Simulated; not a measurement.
# MgH2 (triplet): one geometry, many settings at angle H2–Mg1–H3 = 86.3°

What do other methods and options give for MgH2 (triplet) at this geometry, and how long do they take?

The runs use an electronic-structure code, Gaussian basis; the settings change from run to run.

12 further runs of the same task are left out: 1 for a known fault of the program, 9 that didn't finish, 2 set aside as unsound or not needed. Runs told in other sessions of the task aren't counted.

## 1. What is computed

The geometry derives from a PBE0/def2-TZVP stationary point (not a proven minimum). One angle is set to the value named; bond lengths are kept.

3 atoms, charge 0, spin multiplicity 3.

Atoms are counted from 1 here; the program's logs count them from 0.

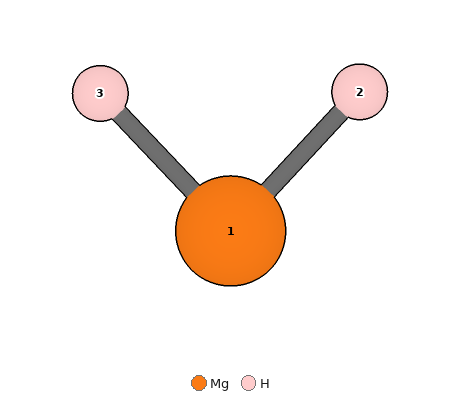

The structure; magnesium orange, hydrogen pink; atoms are numbered from 1 in the order of the file.

## 2. CISDTQ/STO-3G

in.yaml

```yaml
crystal:
  periodic: [false, false, false]
  atoms:
    - {symbol: Mg, position_ang: [0.000000, 0.000000, -0.111588]}
    - {symbol: H, position_ang: [0.000000, 1.365799, 1.345387]}
    - {symbol: H, position_ang: [0.000000, -1.365799, 1.345387]}
basis:
  gaussian: {orbitals: STO-3G}
magnetization: {spin_polarized: false, initial_magnetization: 2}
correlation: {active_space: {ras: {orbitals: [5, 2, 3], electrons: 12, max_holes: 4, max_particles: 4}, fixed_orbitals: true}}
```

Started as:

```bash
$ dft run in.yaml --threads 1 --pin off --events-out ev --progress --plain --max-ram 2393MiB
```

What it wrote:

```text
Functional definition: HF
  name "HF"
  cite "Fock, Z. Phys. 61, 126 (1930) doi:10.1007/BF01340294"
  parent pbe
  exchange = exact_x
  correlation = 0
105 factors; integrals over basis functions are off by at most 4.9e-4 eV
mean field evaluation 1: about -5387.4088 eV, gradient 4.8e0 eV
mean field evaluation 2: about -5387.4348 eV, gradient 4.9e0 eV
mean field evaluation 4: about -5387.6189 eV, gradient 4.0e-1 eV
mean field evaluation 8: about -5387.6275 eV, gradient 3.8e-3 eV
mean field evaluation 16: about -5387.6149 eV, gradient 1.9e-1 eV
mean field -5387.62753420 eV, -197.9916600167 hartree, gradient 9.2e-7 eV, S^2 2.000000; 2 other end points of the search recorded, 0 dependent functions left out
reference -5387.62753420 eV, -197.9916600167 hartree; 8, 6 occupied and 3, 5 virtual orbitals, 105 factors
state -5389.38900799 eV, -198.0563929845 hartree
Total energy: -5389.38900799 eV, -198.0563929845 hartree
```

Wall time 0.45 s (1 thread of INTEL XEON PLATINUM 8581C at 2.10GHz, shared host).

From the report: 6,846 determinants.

## 3. CISDTQ/6-31G

in.yaml

```yaml
crystal:
  periodic: [false, false, false]
  atoms:
    - {symbol: Mg, position_ang: [0.000000, 0.000000, -0.111588]}
    - {symbol: H, position_ang: [0.000000, 1.365799, 1.345387]}
    - {symbol: H, position_ang: [0.000000, -1.365799, 1.345387]}
basis:
  gaussian: {orbitals: 6-31G}
magnetization: {spin_polarized: false, initial_magnetization: 2}
correlation: {active_space: {ras: {orbitals: [1, 2, 9], electrons: 4, max_holes: 4, max_particles: 4}, fixed_orbitals: true}}
output: {forces: true}
```

Launched as before.

What it wrote, cut to the lines that bear on the results:

```text
Functional definition: HF
  name "HF"
  cite "Fock, Z. Phys. 61, 126 (1930) doi:10.1007/BF01340294"
  parent pbe
[...]
197 factors; integrals over basis functions are off by at most 1.1e-4 eV
[...]
mean field -5458.74436139 eV, -200.6051552111 hartree, gradient 2.1e-6 eV, S^2 2.000000; 3 other end points of the search recorded, 0 dependent functions left out
reference -5458.74436139 eV, -200.6051552111 hartree; 8, 6 occupied and 9, 11 virtual orbitals, 197 factors
state -5459.97171859 eV, -200.6502597566 hartree
[...]
WARN: the results are in doubt because the forces break the atoms' symmetry
Total energy: -5459.97171859 eV, -200.6502597566 hartree
Atom 0 at     0.000000     0.000000    -0.111588 Å, force     0.000000     0.000958    -0.312157 eV/Å
Atom 1 at     0.000000     1.365799     1.345387 Å, force    -0.000000    -0.273645     0.155568 eV/Å
Atom 2 at     0.000000    -1.365799     1.345387 Å, force    -0.000000     0.272688     0.156590 eV/Å
Dipole moment:    -0.000000    -0.000170    -0.009815 e Å
In doubt: the forces break the atoms' symmetry
```

Run time: 0.33 s. Hardware: 1 thread of INTEL XEON PLATINUM 8581C at 2.10GHz, shared host.

From the report: 2,516 determinants. The program marks this result as in doubt; its last lines say why.

## 4. NEVPT2(4,6)/def2-SVP

in.yaml

```yaml
crystal:
  periodic: [false, false, false]
  atoms:
    - {symbol: Mg, position_ang: [0.000000, 0.000000, -0.111588]}
    - {symbol: H, position_ang: [0.000000, 1.365799, 1.345387]}
    - {symbol: H, position_ang: [0.000000, -1.365799, 1.345387]}
basis:
  gaussian: {orbitals: def2-SVP}
magnetization: {spin_polarized: false, initial_magnetization: 2}
correlation: {method: sc_nevpt2, electrons: valence, active_space: {window: {electrons: 4, orbitals: 6}}}
```

Same command.

What it wrote:

```text
Functional definition: HF
  name "HF"
  cite "Fock, Z. Phys. 61, 126 (1930) doi:10.1007/BF01340294"
  parent pbe
  exchange = exact_x
  correlation = 0
246 factors; integrals over basis functions are off by at most 5.2e-4 eV
mean field evaluation 1: about -5456.8114 eV, gradient 4.2e0 eV
mean field evaluation 2: about -5456.8215 eV, gradient 4.2e0 eV
mean field evaluation 4: about -5457.0837 eV, gradient 4.1e-1 eV
mean field evaluation 8: about -5457.0949 eV, gradient 1.3e-2 eV
mean field evaluation 16: about -5457.0949 eV, gradient 1.7e-4 eV
mean field evaluation 32: about -5457.0776 eV, gradient 3.3e-1 eV
mean field -5457.28129060 eV, -200.5513883515 hartree, gradient 2.9e-6 eV, S^2 2.000000; 4 other end points of the search recorded, 0 dependent functions left out
reference -5457.09494516 eV, -200.5445402827 hartree; 8, 6 occupied and 20, 22 virtual orbitals, 246 factors
state -5458.31230826 eV, -200.5892775516 hartree
state -5458.31230826 eV, -200.5892775516 hartree; corrected -5458.81575248 eV, -200.6077787855 hartree
Total energy: -5458.81575248 eV, -200.6077787855 hartree
```

Run time: 0.39 s. Hardware: 1 thread of INTEL XEON PLATINUM 8581C at 2.10GHz, shared host.

From the report: 60 determinants; active occupations 1.91, 1.02, 0.98, 0.05, 0.03, 0.01.

## 5. CASSCF(2,9)/6-31G*

in.yaml

```yaml
crystal:
  periodic: [false, false, false]
  atoms:
    - {symbol: Mg, position_ang: [0.000000, 0.000000, -0.111588]}
    - {symbol: H, position_ang: [0.000000, 1.365799, 1.345387]}
    - {symbol: H, position_ang: [0.000000, -1.365799, 1.345387]}
basis:
  gaussian: {orbitals: "6-31G*"}
magnetization: {spin_polarized: false, initial_magnetization: 2}
correlation: {active_space: {window: {electrons: 2, orbitals: 9}}}
accuracy: high
output: {forces: true}
```

Launched as before.

What it wrote, cut to the lines that bear on the results:

```text
Functional definition: HF
  name "HF"
  cite "Fock, Z. Phys. 61, 126 (1930) doi:10.1007/BF01340294"
  parent pbe
[...]
381 factors; integrals over basis functions are off by at most 3.3e-9 eV
[...]
mean field -5458.87864509 eV, -200.6100900461 hartree, gradient 1.2e-8 eV, S^2 2.000000; 3 other end points of the search recorded, 0 dependent functions left out
reference -5458.87864509 eV, -200.6100900461 hartree; 8, 6 occupied and 15, 17 virtual orbitals, 381 factors
state -5458.89606475 eV, -200.6107302071 hartree
[...]
WARN: the results are in doubt because the forces break the atoms' symmetry
Total energy: -5458.89606475 eV, -200.6107302071 hartree
Atom 0 at     0.000000     0.000000    -0.111588 Å, force    -0.000000    -1.555437     0.045337 eV/Å
Atom 1 at     0.000000     1.365799     1.345387 Å, force    -0.000000     0.359471     0.806968 eV/Å
Atom 2 at     0.000000    -1.365799     1.345387 Å, force     0.000000     1.195966    -0.852305 eV/Å
Dipole moment:     0.000000     0.449517    -0.060459 e Å
In doubt: the forces break the atoms' symmetry
```

Wall time 2.6 s (1 thread of INTEL XEON PLATINUM 8581C at 2.10GHz, shared host).

From the report: 81 determinants; active occupations 1.00, 1.00, 0.00, 0.00, 0.00, 0.00, 0.00, 0.00, 0.00. Mind the lines of doubt at the end of the log.

## 6. CCSDT/6-31++G**

in.yaml

```yaml
crystal:
  periodic: [false, false, false]
  atoms:
    - {symbol: Mg, position_ang: [0.000000, 0.000000, -0.111588]}
    - {symbol: H, position_ang: [0.000000, 1.365799, 1.345387]}
    - {symbol: H, position_ang: [0.000000, -1.365799, 1.345387]}
basis:
  gaussian: {orbitals: "6-31++G**", fitting: {mean_field: def2-universal-jkfit}, point_charges: [{charge: 0.50, position_ang: [2.747, 0.013, 0.517]}]}
magnetization: {spin_polarized: true, initial_magnetization: 2}
hamiltonian: {xc: {name: B3LYP}}
correlation: {method: ccsdt, electrons: valence}
accuracy: high
scf: {lower_state_search: off}
```

The command is unchanged.

What it wrote, cut to the lines that bear on the results:

```text
Functional definition: B3LYP
  name "B3LYP"
  cite "Stephens, Devlin, Chabalowski & Frisch, J. Phys. Chem. 98, 11623 (1994) doi:10.1021/j100096a001"
  cite "Becke, Phys. Rev. A 38, 3098 (1988) doi:10.1103/PhysRevA.38.3098"
  cite "Lee, Yang & Parr, Phys. Rev. B 37, 785 (1988) doi:10.1103/PhysRevB.37.785"
  cite "Vosko, Wilk & Nusair, Can. J. Phys. 58, 1200 (1980) doi:10.1139/p80-159"
[...]
148 factors; integrals over basis functions are off by at most 4.3e-1 eV
[...]
mean field -5473.29913772 eV, -201.1400333758 hartree, gradient 9.2e-8 eV, S^2 2.017800; 0 other end points of the search recorded, 0 dependent functions left out
1 core orbitals not correlated: weight in the atoms' cores, before any rotation towards them, 1.000 or more for the frozen orbitals, at most 0.000 for the correlated occupied ones
reference -5458.94741983 eV, -200.6126174711 hartree; 7, 5 occupied and 27, 29 virtual orbitals, 148 factors
second order -1.10240026 eV of doubles, -0.16961797 eV of singles
cycle   1  -1.43794673 eV  change   -1.8e-1 eV  update   5.6e-2
[...]
cycle  28  -1.64692912 eV  change   1.9e-10 eV  update  9.7e-10
WARN: these amplitudes may be one of several solutions (largest doubles amplitude 0.09, level shift 0.24 eV)
Total energy: -5460.59434895 eV, -200.6731410000 hartree
Checks for a lower state left out: stability, starts, cluster_reference, orbital_swaps, neighbouring_geometries, increment
```

Wall time 16 s (1 thread of INTEL XEON PLATINUM 8581C at 2.10GHz, shared host); peak memory 0.3 GiB.

From the report: ⟨S²⟩ of the determinant 2.018 (pure triplet: 2.00); correlation -1.6469 eV; T1 0.013; largest double amplitude 0.09. The orbitals are Kohn-Sham ones, so correlation energy and T1 don't compare with those on Hartree-Fock orbitals. The report flags that the cluster equations may have other roots.

## 7. The runs in one table

 † marks a result that the program doubts.

| level | correlated | functions | energy (eV) | time |
| --- | --- | --- | --- | --- |
| CISDTQ/STO-3G | valence | 11 | -5389.3890 | 0.45 s |
| CISDTQ/6-31G † | outside noble gas | 17 | -5459.9717 | 0.33 s |
| NEVPT2(4,6)/def2-SVP | valence | 28 | -5458.8158 | 0.39 s |
| CASSCF(2,9)/6-31G* † |  | 23 | -5458.8961 | 2.6 s |
| CCSDT/6-31++G** (beside a point charge, on B3LYP orbitals) † | valence | 35 | -5460.5943 | 16 s |

## 8. What came out

| quantity | value |
| --- | --- |
| runs | 5 |
| quickest | CISDTQ/6-31G †, 0.33 s |
| slowest | CCSDT/6-31++G** (beside a point charge, on B3LYP orbitals) †, 16 s |

In words: Total energies in different bases, with other cores or another treatment of relativity can't be set against each other. CCSDT/6-31++G** (beside a point charge, on B3LYP orbitals) † took 50 times as long as CISDTQ/6-31G †; the jobs differ in more than the method.

Hardware for the timed runs behind this: one thread of Intel Xeon Platinum 8581C. The machines were shared, and the program was a development build.
